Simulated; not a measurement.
## How the geometry moves the gap of MgF2 (Sellaite)

Aim: gaps of MgF2 (Sellaite) at the database cell and after a full relaxation.

Main program and level: unnamed code; PBE, HSE06 and G0W0, plane waves, PAW.

## (1) The starting structure

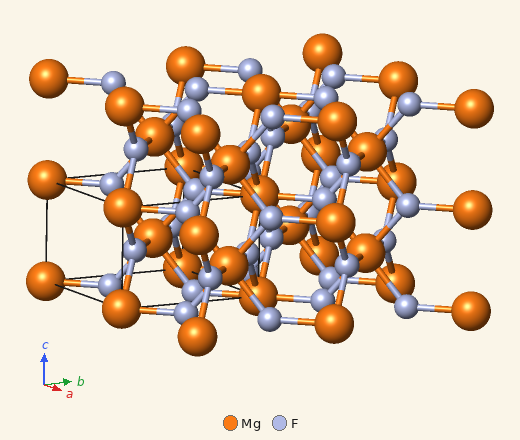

The cell as given, slightly off an axis (magnesium orange, fluorine light blue). 2×2×2 cells are drawn. Some periodic images of atoms are drawn too.

The cell and positions come from the Crystallography Open Database and are kept as given unless a step says otherwise. The default PAW set here is soft_2. Its files were made with PBE.

## (2) PBE bands at the given cell

Levels along a band path, at the cheap level, show where the edges lie and whether the meshes to come will hold them.

This step: DFT, PBE, plane waves, PAW.

input.yaml

```yaml
crystal:
  lattice:
    - [4.625, 0.0, 0.0]
    - [0.0, 4.625, 0.0]
    - [0.0, 0.0, 3.052]
  atoms:
    - { symbol: Mg, position: [0.0, 0.0, 0.0] }
    - { symbol: Mg, position: [0.5, 0.5, 0.5] }
    - { symbol: F, position: [0.303, 0.303, 0.0] }
    - { symbol: F, position: [0.197, 0.803, 0.5] }
    - { symbol: F, position: [0.697, 0.697, 0.0] }
    - { symbol: F, position: [0.803, 0.197, 0.5] }
kpoints:
  mp_grid: { grid: [6, 6, 8] }
  band_path:
    path:
      - [[0.0, 0.0, 0.0], [0.0, 0.5, 0.0], [0.5, 0.5, 0.0], [0.0, 0.0, 0.0], [0.0, 0.0, 0.5], [0.0, 0.5, 0.5], [0.5, 0.5, 0.5], [0.0, 0.0, 0.5]]
      - [[0.0, 0.5, 0.0], [0.0, 0.5, 0.5]]
      - [[0.5, 0.5, 0.0], [0.5, 0.5, 0.5]]
    npoints: 10
hamiltonian:
  xc: pbe
scf:
  occupations: { method: fermi_dirac, width: 0.02 }
  n_extra_bands: 6
output:
  eigenvalues: true
  forces: true
  stress: true
  write_density: true
  write_potential: true
  elf: true
  volumetric_format: npy
```

Launch:

```console
$ dft run input.yaml --threads 8 --pin off --max-ram 55296MiB --backend cuda --events-out ev --progress --plain --runs-dir out --devices 1 --max-vram 24GiB  # rebuilt from the run's record
```

Numbers of over 12 decimals in the logs are rounded to 6 here.

The log of the run:

```text
scf.n_extra_bands = 6 over 24 filled bands (N_el = 48.0): the run solves 30 bands
GPUs: using 1 of 1 available (devices: 1).
Engine: dft, x86_64-unknown-linux-gnu
Pseudopotentials: kind: paw
Pseudopotential: Mg, paw, valence charge 10, recommended cutoff 420 eV (normal), Mg.paw
Pseudopotential: F, paw, valence charge 7, recommended cutoff 420 eV (normal), F.paw
Functional definition: PBE
  parameter kappa = 0.804
  parameter beta = 0.066725
  exchange = pbe_x(kappa = kappa, mu = beta*pi^2/3)
  correlation = pbe_c(beta = beta)
device memory: the entry about to start is reckoned to put 2.0 GiB on a device that reports 78.6 GiB free (of which the cap on the GPU budget leaves the run 24.0 GiB)
GPU FFT provider: cuFFT
GPU libraries: cuBLAS 13.8.2, cuFFT 12.4.0, cuSOLVER 12.3.4
Crystal: 6 atoms, lattice volume = 65.284 Å³
Basis set: ecut = 420 eV, 1259 PW (Γ), exchange–correlation on 64×64×48 points (8 copies of the dense FFT grid, shifted against one another)
Bands: 30, of which v1, the nominal top of the filled ones, is band 24 counted from 1 (23 counted from 0)
Symmetry: 16 space group operations
Space group: P42/mnm (ITA 136), of the structure as read, at distance tolerance 4.0e-5 Å
k-points: 50 of 288
Non-local potential: Mg, projectors of the file, l = 0: 3, l = 1: 2, l = 2: 1
Non-local potential: F, projectors of the file, l = 0: 2, l = 1: 2, l = 2: 1
PAW form: soft (Blöchl's): semilocal exchange-correlation on the pseudo side does not see the compensation charge
PAW one-centre angular grid: Mg, 110 points (default); XC on 64 Gauss nodes
PAW one-centre angular grid: F, 110 points (default); XC on 64 Gauss nodes
Initial density: superposition of atomic densities (neutral atoms: chi_scale 0, normalization atom), corrected by the library's trained network
Initial wavefunctions: pseudopotential atomic-orbital guess
GPU buffer pool allocated for 24576 grid points (all kernels)
GPU transforms: local potential and band sums: pruned to the plane-wave sphere, on 32×32×24
Functional: x = pbe(κ = 0.804, μ = 0.219515), c = pbe(β = 0.066725)
SCF iter   1: F=—  HF=-7091.069353 eV  |F-HF|=—  |Δ(HF+E_count)|=         —  Δρ=6.75e-4  dr2=1.88e-4  ethr=1.77e-3  ⟨swp⟩=6.1  Hψ=7221  notcnv=0
preconditioner: auto → Resta (q_TF=auto, 2.592 Å⁻¹)  ε∞=2.7  [insulator: Δε(μ)=7.128 eV  Ē_g=19.740 eV  σ=0.020 eV  W_gap=1.00  n_scr=18 (ndim 8)  ℏωp=26.0 eV  f_vac=0.092  D(μ)=0.00/eV (n_scr^D=0)  ε∞_Penn≈2.7]
SCF iter   2: F=—  HF=-7091.069546 eV  |F-HF|=—  |Δ(HF+E_count)|=   1.93e-4  Δρ=3.91e-4  dr2=7.65e-5  ethr=3.91e-7  ⟨swp⟩=2.4  Hψ=3219  notcnv=0  defer=26
SCF iter   3: F=—  HF=-7091.070010 eV  |F-HF|=—  |Δ(HF+E_count)|=   4.64e-4  Δρ=2.16e-4  dr2=1.90e-5  ethr=1.59e-7  ⟨swp⟩=2.0  Hψ=2179  notcnv=0  defer=26
SCF iter   4: F=—  HF=-7091.070004 eV  |F-HF|=—  |Δ(HF+E_count)|=   5.18e-6  Δρ=4.75e-5  dr2=1.33e-6  ethr=3.95e-8  ⟨swp⟩=2.0  Hψ=2028  notcnv=0  defer=26
iter 5 did not close the SCF: its close was put off for the readings that it lacked (scf_convergence_deferred on its scf_iter line)
SCF iter   5: F=-7091.070006 eV  HF=-7091.070006 eV  |F-HF|=1.13e-7  |Δ(HF+E_count)|=   1.53e-6  Δρ=1.30e-5  dr2=5.15e-8  ethr=2.78e-9  ⟨swp⟩=2.0  Hψ=2194  notcnv=0  defer=26
SCF iter   6: F=-7091.070006 eV  HF=-7091.070006 eV  |F-HF|=1.36e-9  |Δ(HF+E_count)|=   1.31e-7  Δρ=2.57e-6  dr2=2.58e-9  ethr=1.07e-10  ⟨swp⟩=9.1  Hψ=9516  notcnv=0
SCF 1 converged in 6 iterations: F = -7091.070006 eV  dr2 = 2.58e-9
[...]
device memory: the entry about to start is reckoned to put 2.4 GiB on a device that reports 78.6 GiB free (of which the cap on the GPU budget leaves the run 24.0 GiB)
NSCF: frozen V_eff on 93 k-points, pencils in batches of 32, up to order 132
SCF converged after 6 iterations
Free energy (F): -7091.070006 eV
Harris-Foulkes:  -7091.070006 eV  (|F-HF|=1.36e-9)
Internal energy: -7091.070006 eV  (E = F + TS)
E sigma→0 (E₀):  -7091.070006 eV
Fermi energy:    6.008592 eV
--- Per-component energies (eV) ---
  E_band       = -818.080649
  E_kinetic    = 987.649598
  E_local      = -5308.388797  (includes V_loc(G=0)·N_el)
  E_nonlocal   = 483.933399
  E_hartree    = 1914.120636
  E_xc         = -380.943291
  E_vxc        = -488.813193  (∫ρ·V_xc dr)
  E_paw        = -1387.885077  (= ΣΔE_a)
  E_vpaw       = -320.712805  (= ΣTr[D̂ρ^β])
  E_aug_tail   = 0.008348  (compensation charges beyond the density's cutoff)
  E_ewald      = -3399.564823
  E_smearing   = -0.000000  (= −TS)
  E_closure    = 0.000000  (closes the sum)
  Σ components = -7091.070006   (vs F -7091.070006, Δ=0.00e0)
--- Forces (eV/Å), atoms counted from 1 ---
  atom   1  Mg     0.00000000     0.00000000     0.00000000
  atom   2  Mg    -0.00000000    -0.00000000     0.00000000
  atom   3  F     -0.01653582    -0.01653582     0.00000000
  atom   4  F      0.01653582    -0.01653582     0.00000000
  atom   5  F      0.01653582     0.01653582     0.00000000
  atom   6  F     -0.01653582     0.01653582     0.00000000
  max |Σ_I F_I| component: 3.47e-18 eV/Å
--- Stress (GPa, compression-positive) ---
        4.448459       0.000000       0.000000
        0.000000       4.448459       0.000000
        0.000000       0.000000       4.752471
  P = ⅓ Tr σ = 4.5498 GPa (45.498 kbar)
--- Band table (eV; the first three rows and the last of 50) ---
  k-point 0: bands = [... 20 lower, 1.7170, 2.1202, 2.1202, 2.4395, 9.5740, 14.7306, 14.7306, 16.2106, ... 2 higher]
  k-point 1: bands = [... 20 lower, 1.4261, 2.0684, 2.0684, 2.3640, 10.0388, 15.0815, 15.0815, 16.4122, ... 2 higher]
  k-point 2: bands = [... 20 lower, 0.8413, 1.9213, 1.9213, 2.1364, 11.2086, 15.9630, 15.9630, 16.5133, ... 2 higher]
  k-point 49: bands = [... 20 lower, 1.8322, 1.8322, 1.9617, 1.9617, 15.7851, 15.7851, 15.7921, 15.7921, ... 2 higher]
```

The job ended after 1.8 s (1 × NVIDIA H100 80GB HBM3 with 8 threads of AMD EPYC 7R13 (Zen 3), shared host; peak memory 0.99 GiB; 2.9 s of CPU time).

In the SCF lines HF is the Harris–Foulkes energy and dr2 the Hartree energy of the density residual, in eV; the loop may stop once dr2 is under the threshold and the program's other checks hold. Hψ counts applications of the Hamiltonian.

Numbers from this step:

```yaml
pressure: 4.550 GPa
filled_bands: 24
gap: 7.134 eV
valence_top_at: Γ
conduction_bottom_at: Γ
least_direct_gap: 7.134 eV
```

The gap is direct, at Γ. The pressure of 5 GPa says that this functional would expand the cell; it is kept.

## (3) Relaxing cell and ions

Gaps follow bond lengths, so the structure is brought to rest first.

input.yaml, the sections that differ from step 2:

```yaml
kpoints:
  mp_grid: { grid: [4, 4, 8] }
scf:
  occupations: { method: fermi_dirac, width: 0.02 }
relax:
  f_tol: 0.01
  max_steps: 60
  cell: {}
# crystal, hamiltonian: as in step 2
# output: removed
```

The log of the run:

```text
GPUs: using 1 of 1 available (devices: 1).
[...]
GPU FFT provider: cuFFT
GPU libraries: cuBLAS 13.8.2, cuFFT 12.4.0, cuSOLVER 12.3.4
Crystal: 6 atoms, lattice volume = 65.284 Å³
Basis set: ecut = 420 eV, 1259 PW (Γ), exchange–correlation on 64×64×48 points (8 copies of the dense FFT grid, shifted against one another)
Bands: 30, of which v1, the nominal top of the filled ones, is band 24 counted from 1 (23 counted from 0)
Symmetry: 16 space group operations
[...]
k-points: 30 of 128
[...]
GPU buffer pool allocated for 24576 grid points (all kernels)
[...]
SCF iter   1: F=—  HF=-7091.069294 eV  |F-HF|=—  |Δ(HF+E_count)|=         —  Δρ=6.76e-4  dr2=1.87e-4  ethr=1.77e-3  ⟨swp⟩=6.2  Hψ=4297  notcnv=0
[...]
SCF iter   6: F=-7091.069955 eV  HF=-7091.069955 eV  |F-HF|=1.55e-9  |Δ(HF+E_count)|=   1.51e-7  Δρ=2.25e-6  dr2=1.97e-9  ethr=8.58e-11  ⟨swp⟩=2.7  Hψ=3055  notcnv=0
SCF 1 converged in 6 iterations: F = -7091.069955 eV  dr2 = 1.97e-9
[...]
relax step   1: F+E_penalty+E_count = -7091.06995466 eV  Δ(F+E_penalty+E_count) = +0.000e0 eV  max|allowed force component| = 1.657e-2 eV/Å  Δτ_max = 0.0000 Å  P = +4.549 GPa  Ω = 65.284 Å³  (6 SCF iters, dr2 threshold 1.00e-7 eV, accepted)
[...]
relax step   2: F+E_penalty+E_count = -7091.08869711 eV  Δ(F+E_penalty+E_count) = -1.874e-2 eV  max|allowed force component| = 1.395e-3 eV/Å  Δτ_max = 0.0001 Å  P = +2.698 GPa  Ω = 66.308 Å³  energy of the carried Pulay correction = -4.227e-3 eV  (5 SCF iters, dr2 threshold 6.00e-7 eV, accepted)
[...]
relax step   4: F+E_penalty+E_count = -7091.09561158 eV  Δ(F+E_penalty+E_count) = +2.592e-4 eV  max|allowed force component| = 3.182e-3 eV/Å  Δτ_max = 0.0014 Å  P = +0.004 GPa  Ω = 67.939 Å³  energy of the carried Pulay correction = -1.083e-2 eV  (4 SCF iters, dr2 threshold 3.82e-8 eV, accepted)
[...]
relax step   6: F+E_penalty+E_count = -7091.10924128 eV  Δ(F+E_penalty+E_count) = +7.253e-4 eV  max|allowed force component| = 4.058e-4 eV/Å  Δτ_max = 0.0001 Å  P = +0.041 GPa  Ω = 68.226 Å³  energy of the carried Pulay correction = -1.178e-3 eV  (4 SCF iters, dr2 threshold 5.71e-7 eV, accepted)
[...]
relax step   8: F+E_penalty+E_count = -7091.11069315 eV  Δ(F+E_penalty+E_count) = -1.575e-3 eV  max|allowed force component| = 4.430e-4 eV/Å  Δτ_max = 0.0000 Å  P = +0.021 GPa  Ω = 68.256 Å³  stress off target by 2.72e-2 GPa  SCF on the basis re-selected at this cell (its energy is not comparable with the rows above)  (5 SCF iters)
[...]
SCF converged after 5 iterations
Free energy (F): -7091.110693 eV
[...]
Internal energy: -7091.110693 eV  (E = F + TS)
E sigma→0 (E₀):  -7091.110693 eV
Fermi energy:    5.432799 eV
[...]
--- Forces (eV/Å), atoms counted from 1 ---
  atom   1  Mg    -0.00000000    -0.00000000     0.00000000
  atom   2  Mg     0.00000000    -0.00000000    -0.00000000
  atom   3  F      0.00044300     0.00044300     0.00000000
  atom   4  F     -0.00044300     0.00044300    -0.00000000
  atom   5  F     -0.00044300    -0.00044300    -0.00000000
  atom   6  F      0.00044300    -0.00044300     0.00000000
  max |Σ_I F_I| component: 9.22e-19 eV/Å
--- Stress (GPa, compression-positive) ---
        0.027205       0.000000       0.000000
        0.000000       0.027205       0.000000
        0.000000       0.000000       0.008652
  P = ⅓ Tr σ = 0.0210 GPa (0.210 kbar)
--- Band table (eV; the first three rows and the last of 30) ---
  k-point 0: bands = [... 20 lower, 1.3007, 1.7024, 1.7024, 2.0144, 8.8499, 14.0120, 14.0120, 15.4824, ... 2 higher]
  k-point 1: bands = [... 20 lower, 1.0224, 1.6546, 1.6546, 1.9450, 9.3045, 14.3534, 14.3534, 15.6683, ... 2 higher]
  k-point 2: bands = [... 20 lower, 0.4801, 1.5193, 1.5193, 1.7364, 10.4508, 15.2169, 15.2169, 15.7569, ... 2 higher]
  k-point 29: bands = [... 20 lower, 1.4480, 1.4480, 1.5514, 1.5514, 14.8768, 14.8768, 15.1137, 15.1137, ... 2 higher]
--- Relaxed structure (6 steps of the walk, 6 accepted, 2 SCFs on fresh bases) ---
  F+E_penalty+E_count = -7091.11069315 eV   max|allowed force component| = 4.430e-4 eV/Å   (the final SCF, on the basis selected at the relaxed cell)
  cell:  # Å, volume = 68.2562 Å³
    - [4.697671, 0, 0.0]
    - [0, 4.697671, 0.0]
    - [0.0, 0.0, 3.092977]
  atoms:
    - { symbol: Mg, position: [0, 0, 0.0] }
    - { symbol: Mg, position: [0.5, 0.5, 0.500000] }
    - { symbol: F, position: [0.303562, 0.303562, 0.0] }
    - { symbol: F, position: [0.196438, 0.803562, 0.500000] }
    - { symbol: F, position: [0.696438, 0.696438, 0.0] }
    - { symbol: F, position: [0.803562, 0.196438, 0.500000] }
```

Wall time 2.8 s (1 × NVIDIA H100 80GB HBM3 with 8 threads); peak memory 1 GiB.

Step by step:

| step | energy less that of the first step (eV) | largest force component (eV/Å) | pressure (GPa) | volume (Å³) |
| --- | --- | --- | --- | --- |
| 1 | 0.0000 | 0.0166 | 4.55 | 65.28 |
| 2 | -0.0187 | 0.0014 | 2.70 | 66.31 |
| 3 | -0.0259 | 0.0056 | 0.11 | 67.87 |
| 4 | -0.0257 | 0.0032 | 0.00 | 67.94 |
| 5* | -0.0400 | 0.0030 | 0.45 | 67.94 |
| 6 | -0.0393 | 0.0004 | 0.04 | 68.23 |
| 7 | -0.0392 | 0.0004 | 0.00 | 68.26 |
| 8* | -0.0407 | 0.0004 | 0.02 | 68.26 |

Relaxation steps marked * repeat the geometry before them on a plane-wave basis chosen anew for their cell, so energy and pressure can jump there.

Forces are held to the 16 operations that the run works with; a distortion that breaks them can't arise in this run.

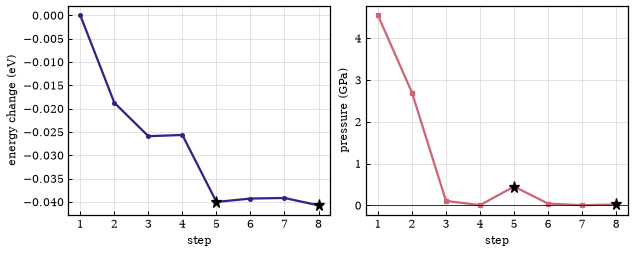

Energy and pressure along the relaxation. Stars mark steps on a basis chosen anew.

| conventional cell, symmetrised | before | after | change |
| --- | --- | --- | --- |
| a (Å) | 4.625 | 4.698 | +1.6 % |
| b (Å) | 4.625 | 4.698 | +1.6 % |
| c (Å) | 3.052 | 3.093 | +1.3 % |
| volume (Å³/atom) | 10.88 | 11.38 | +4.6 % |

The relaxed structure:

```xyz
6
Lattice="4.6977 0.0000 0.0000 0.0000 4.6977 0.0000 0.0000 0.0000 3.0930" Properties=species:S:1:pos:R:3 pbc="T T T"
Mg    0.0000    0.0000    0.0000
Mg    2.3488    2.3488    1.5465
F     1.4260    1.4260    0.0000
F     0.9228    3.7749    1.5465
F     3.2716    3.2716    0.0000
F     3.7749    0.9228    1.5465
```

## (4) PBE at the relaxed cell

input.yaml

```yaml
crystal:
  lattice:
    - [4.6976714937, 0.0, 0.0]
    - [0.0, 4.6976714937, 0.0]
    - [0.0, 0.0, 3.0929766889]
  atoms:
    - { symbol: Mg, position: [0.0, 0.0, 0.0] }
    - { symbol: Mg, position: [0.5, 0.5, 0.5] }
    - { symbol: F, position: [0.3035622336, 0.3035622336, 0.0] }
    - { symbol: F, position: [0.1964377664, 0.8035622336, 0.5] }
    - { symbol: F, position: [0.6964377664, 0.6964377664, 0.0] }
    - { symbol: F, position: [0.8035622336, 0.1964377664, 0.5] }
kpoints:
  mp_grid: { grid: [6, 6, 8] }
  band_path:
    path:
      - [[0.0, 0.0, 0.0], [0.0, 0.5, 0.0], [0.5, 0.5, 0.0], [0.0, 0.0, 0.0], [0.0, 0.0, 0.5], [0.0, 0.5, 0.5], [0.5, 0.5, 0.5], [0.0, 0.0, 0.5]]
      - [[0.0, 0.5, 0.0], [0.0, 0.5, 0.5]]
      - [[0.5, 0.5, 0.0], [0.5, 0.5, 0.5]]
    npoints: 10
hamiltonian:
  xc: pbe
scf:
  occupations: { method: fermi_dirac, width: 0.02 }
  n_extra_bands: 6
output:
  eigenvalues: true
  forces: true
  stress: true
```

The log of the run:

```text
[...]
GPUs: using 1 of 1 available (devices: 1).
[...]
GPU FFT provider: cuFFT
GPU libraries: cuBLAS 13.8.2, cuFFT 12.4.0, cuSOLVER 12.3.4
Crystal: 6 atoms, lattice volume = 68.256 Å³
Basis set: ecut = 420 eV, 1315 PW (Γ), exchange–correlation on 64×64×48 points (8 copies of the dense FFT grid, shifted against one another)
[...]
k-point 0: bands = [... 20 lower, 1.3007, 1.7024, 1.7024, 2.0144, 8.8498, 14.0120, 14.0120, 15.4824, ... 2 higher]
  k-point 1: bands = [... 20 lower, 1.0224, 1.6546, 1.6546, 1.9451, 9.3045, 14.3534, 14.3534, 15.6683, ... 2 higher]
  k-point 2: bands = [... 20 lower, 0.4801, 1.5193, 1.5193, 1.7364, 10.4507, 15.2169, 15.2169, 15.7569, ... 2 higher]
  k-point 49: bands = [... 20 lower, 1.4480, 1.4480, 1.5514, 1.5514, 14.8768, 14.8768, 15.1137, 15.1137, ... 2 higher]
[key lines of the parts left out:]
SCF converged after 6 iterations
Free energy (F): -7091.110482 eV
Fermi energy:    5.434483 eV
P = ⅓ Tr σ = 0.0202 GPa (0.202 kbar)
```

Elapsed: 1.8 s, on 1 × NVIDIA H100 80GB HBM3 with 8 threads; peak memory 0.99 GiB.

Numbers from this step:

| Quantity | Value |
| --- | --- |
| pressure | 0.02022 GPa |
| gap | 6.835 eV |
| valence top at | Γ |
| conduction bottom at | Γ |
| least direct gap | 6.835 eV |

The gap is direct, at Γ.

[end of part 1 of 2]

[Paths, hosts, dates, memory and timing lines, banners, echoed tables and standing remarks are left out of the program output.]

[Logs are printed without paths, hosts, clocks, repeated set-up lines and the standing remarks that a program may print on its own settings, such as how far it seeks lower states.]

[Runs of the session that timed out or met a known fault of the program may be left out.]

[Cells called generated may have been cut or substituted from an entry of the Crystallography Open Database or the Materials Project.]

[Hosts, paths, dates, database ids (printed as entryN), source tags and the programs' standing remarks are cut or masked in the printed files.]
